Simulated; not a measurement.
# BGe₂ (doublet): from a generated start to a stationary point

Where does this start of BGe₂ (doublet) end when it is relaxed?

Computed with an electronic-structure code, Gaussian basis. Level: UKS PBE0/def2-TZVP.

## (1) The system as given

3 atoms, charge 0, spin multiplicity 2.

Atoms are counted from 1 here; the program's logs count them from 0.

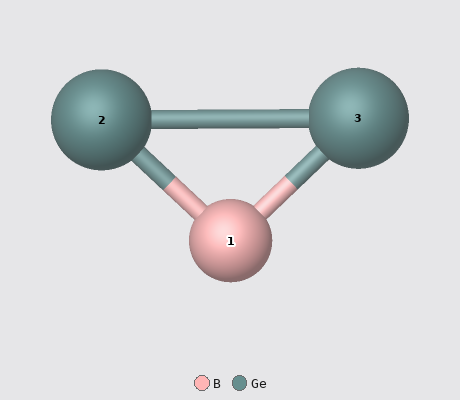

As it starts; boron pink, germanium teal; atoms are numbered from 1 in the order of the file.

Coordinates:

```tsv
atom	x (Å)	y (Å)	z (Å)
B1	-0.8474	-0.8383	-0.0073
Ge2	-0.8880	1.0237	0.0084
Ge3	1.0141	-0.8989	-0.0074
```

The start was built by rule and, where that kept it together, relaxed with GFN2-xTB. Sticks and bond lists go by distance. No spin-orbit coupling is included. 

## (2) The run

in.yaml

```yaml
crystal:
  periodic: [false, false, false]
  atoms:
    - {symbol: B, position_ang: [-0.847410, -0.838279, -0.007333]}
    - {symbol: Ge, position_ang: [-0.887980, 1.023710, 0.008446]}
    - {symbol: Ge, position_ang: [1.014100, -0.898949, -0.007355]}
basis:
  gaussian: {orbitals: def2-TZVP}
magnetization: {spin_polarized: true, initial_magnetization: 1}
hamiltonian: {xc: pbe0}
relax: {f_tol: 0.004, max_steps: 80}
```

Started as:

```console
> dft run in.yaml --threads 1 --pin off --events-out ev --progress --plain --max-ram 2176MiB
```

Log:

```text
Functional definition: PBE0
  name "PBE0"
  cite "Adamo & Barone, J. Chem. Phys. 110, 6158 (1999) doi:10.1063/1.478522"
  cite "Perdew, Burke & Ernzerhof, Phys. Rev. Lett. 77, 3865 (1996) doi:10.1103/PhysRevLett.77.3865"
  parent pbe
  parameter a = 0.25
  parameter kappa = 0.804
  parameter beta = 0.06672455060314922
  exchange = (1 - a)*pbe_x(kappa = kappa, mu = beta*pi^2/3) + a*exact_x
  correlation = pbe_c(beta = beta)
971 factors; their error is unknown
mean field evaluation 1: about -113687.6120 eV, gradient 3.4e1 eV
mean field evaluation 2: about -113671.6752 eV, gradient 5.1e1 eV
mean field evaluation 4: about -113693.8499 eV, gradient 3.7e0 eV
mean field evaluation 8: about -113693.9462 eV, gradient 1.3e-1 eV
mean field evaluation 16: about -113694.4935 eV, gradient 3.8e-3 eV
mean field evaluation 32: about -113694.3585 eV, gradient 9.2e-1 eV
mean field -113694.49354485 eV, -4178.1955728775 hartree, gradient 1.1e-5 eV, S^2 0.762176; 4 other end points of the search recorded, 0 dependent functions left out
the calculation of the forces begins
reference -113694.49356463 eV, -4178.1955736047 hartree; 35, 34 occupied and 92, 93 virtual orbitals, 971 factors
relax step   1: F+E_penalty+E_count = -113694.49354485 eV  Δ(F+E_penalty+E_count) = +0.000e0 eV  max|allowed force component| = 9.608e-1 eV/Å  Δτ_max = 0.0000 Å  (92 SCF iters, accepted)
these checks for a lower state are left out or cut short: starts, cluster_reference, orbital_swaps, neighbouring_geometries, increment
971 factors; their error is unknown
mean field -113694.55235579 eV, -4178.1977341398 hartree, gradient 1.5e-5 eV, S^2 0.765468; 0 other end points of the search recorded, 0 dependent functions left out
the calculation of the forces begins
reference -113694.55237575 eV, -4178.1977348735 hartree; 35, 34 occupied and 92, 93 virtual orbitals, 971 factors
relax step   2: F+E_penalty+E_count = -113694.55235579 eV  Δ(F+E_penalty+E_count) = -5.881e-2 eV  max|allowed force component| = 5.163e-1 eV/Å  Δτ_max = 0.0498 Å  (57 SCF iters, accepted)
these checks for a lower state are left out or cut short: starts, cluster_reference, orbital_swaps, neighbouring_geometries, increment
971 factors; their error is unknown
mean field -113694.56830031 eV, -4178.1983200900 hartree, gradient 1.9e-5 eV, S^2 0.772432; 0 other end points of the search recorded, 0 dependent functions left out
the calculation of the forces begins
reference -113694.56832044 eV, -4178.1983208297 hartree; 35, 34 occupied and 92, 93 virtual orbitals, 971 factors
relax step   3: F+E_penalty+E_count = -113694.56830031 eV  Δ(F+E_penalty+E_count) = -1.594e-2 eV  max|allowed force component| = 1.187e-1 eV/Å  Δτ_max = 0.0389 Å  (73 SCF iters, accepted)
these checks for a lower state are left out or cut short: starts, cluster_reference, orbital_swaps, neighbouring_geometries, increment
971 factors; their error is unknown
mean field evaluation 64: about -113694.5688 eV, gradient 1.3e-5 eV
mean field -113694.56882996 eV, -4178.1983395545 hartree, gradient 1.3e-5 eV, S^2 0.773312; 0 other end points of the search recorded, 0 dependent functions left out
the calculation of the forces begins
reference -113694.56885010 eV, -4178.1983402944 hartree; 35, 34 occupied and 92, 93 virtual orbitals, 971 factors
relax step   4: F+E_penalty+E_count = -113694.56882996 eV  Δ(F+E_penalty+E_count) = -5.297e-4 eV  max|allowed force component| = 3.615e-2 eV/Å  Δτ_max = 0.0088 Å  (71 SCF iters, accepted)
these checks for a lower state are left out or cut short: starts, cluster_reference, orbital_swaps, neighbouring_geometries, increment
971 factors; their error is unknown
mean field -113694.56900773 eV, -4178.1983460872 hartree, gradient 1.9e-5 eV, S^2 0.772367; 0 other end points of the search recorded, 0 dependent functions left out
the calculation of the forces begins
reference -113694.56902785 eV, -4178.1983468267 hartree; 35, 34 occupied and 92, 93 virtual orbitals, 971 factors
relax step   5: F+E_penalty+E_count = -113694.56900773 eV  Δ(F+E_penalty+E_count) = -1.778e-4 eV  max|allowed force component| = 2.279e-3 eV/Å  Δτ_max = 0.0041 Å  (71 SCF iters, accepted)
971 factors; their error is unknown
mean field evaluation 96: about -113694.5690 eV, gradient 1.6e-4 eV
mean field -113694.56900773 eV, -4178.1983460872 hartree, gradient 1.8e-5 eV, S^2 0.772367; 5 other end points of the search recorded, 0 dependent functions left out
the calculation of the forces begins
reference -113694.56902785 eV, -4178.1983468267 hartree; 35, 34 occupied and 92, 93 virtual orbitals, 971 factors
Total energy: -113694.56902785 eV, -4178.1983468267 hartree
Atom 0 at    -0.908918    -0.899124    -0.007865 Å, force     0.002131     0.002108     0.000018 eV/Å
Atom 1 at    -0.819810     1.016312     0.008401 Å, force    -0.002277     0.000170     0.000001 eV/Å
Atom 2 at     1.007438    -0.830706    -0.006778 Å, force     0.000146    -0.002279    -0.000019 eV/Å
Dipole moment:     0.173616     0.171746     0.001502 e Å
```

Wall time 49 s (1 thread of Intel Xeon 6975P-C, shared host); peak memory 0.4 GiB.

Step by step:

```tsv
step	energy from step 1 (eV)	largest force component (eV/Å)
1	0.0000	0.9608
2	-0.0588	0.5163
3	-0.0748	0.1187
4	-0.0753	0.0362
5	-0.0755	0.0023
```

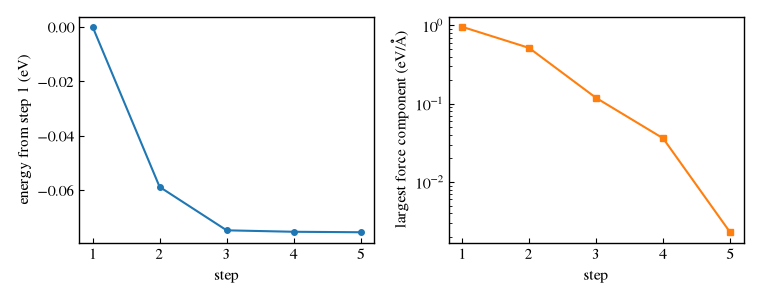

Energy and largest force along the relaxation.

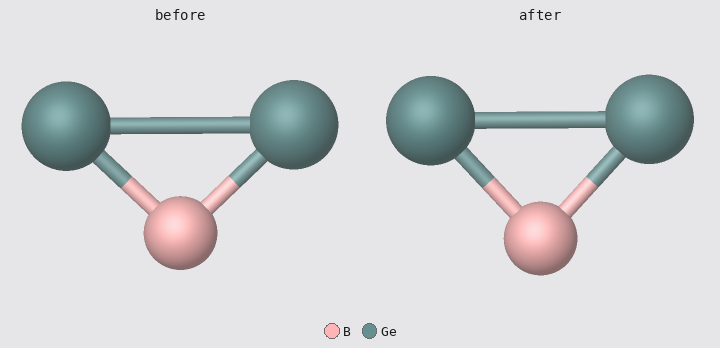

Before and after, at one scale.

Close pairs (by a distance rule), those that changed most:

```tsv
bond	before (Å)	after (Å)	change (Å)
Ge2–Ge3	2.705	2.598	-0.106
B1–Ge3	1.862	1.918	+0.055
B1–Ge2	1.862	1.918	+0.055
```

Mulliken charges at the end point, from the report:

```tsv
atom	value (e)
B1	-0.05
Ge2	0.03
Ge3	0.03
```

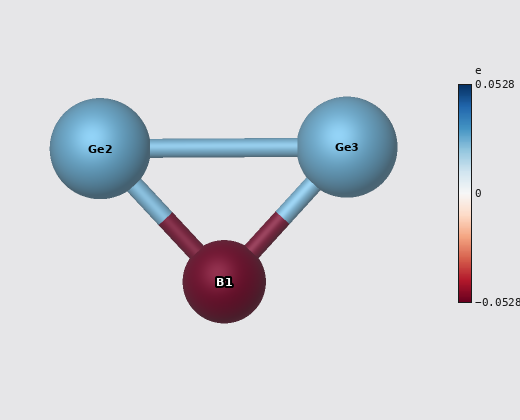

Mulliken charges at the end point, from the report, as colours on the atoms.

At the end: Bond lengths: B1–Ge2 1.918 Å, B1–Ge3 1.918 Å, Ge2–Ge3 2.598 Å. Angles: Ge2–B1–Ge3 85.3°, B1–Ge2–Ge3 47.4°, B1–Ge3–Ge2 47.4°.

## (3) Outcome

| quantity | value |
| --- | --- |
| steps | 5 |
| energy gained | 0.075 eV |
| shift from the start (rms) | 0.075 Å |
| total energy | -113694.5690 eV |
| dipole moment | 1.17 D |
| ⟨S²⟩ | 0.772 |

What this shows: The bonds of the start are those of the end. Ge2–Ge3 went from 2.705 to 2.598 Å. No vibrations were run, so this is a stationary point, not a proven minimum, and this spin need not be the ground state's.
